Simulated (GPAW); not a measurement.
# Electron bands of BN

BN, hexagonal, space group P6₃mc (No. 186), with a = 2.536 Å and c = 4.199 Å. These bands were calculated in GPAW with the PBE functional (a plane-wave cutoff of 600 eV). Dots are the computed points. Zero is the top of the valence band.

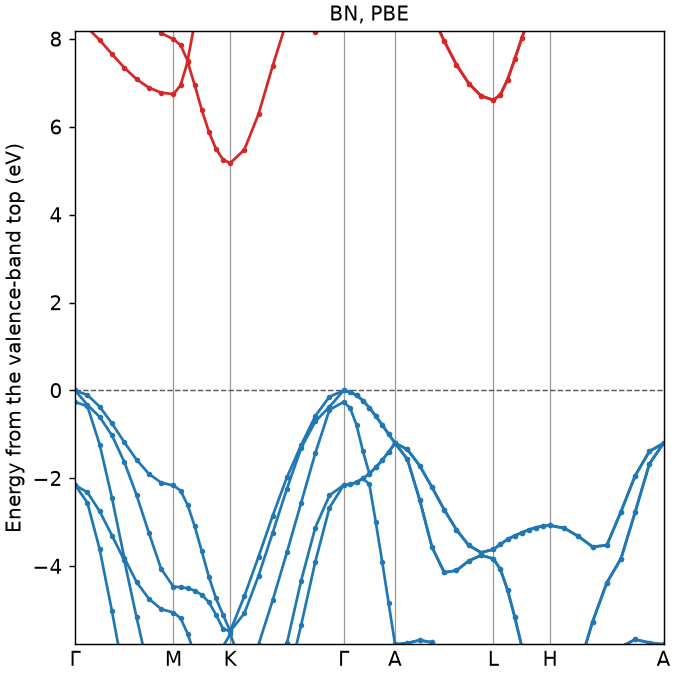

## Questions

1. Where on the path does the valence band peak?
2. Where does the lowest empty state lie?
3. Is the gap on this path direct, and how large is it?

## Answers

1. At Γ.
2. At K.
3. Indirect, 5.18 eV; the smallest vertical gap is 8.35 eV.

Gaps from PBE tend to fall short of measured ones, often by a third or more.

Measured cost of this study's runs, whether or not they are used above (GPAW, PBE, BN, 4 atoms, cutoff 600 eV), all on 4 MPI ranks of Arm Neoverse V2, shared host:

| run | k-mesh | wall time |
| --- | --- | --- |
| SCF | 9×9×6 | 5.1 s |
| bands | – | 4.9 s |

Each time is that of one step. Some steps read the files of earlier runs, which need not all be listed here.
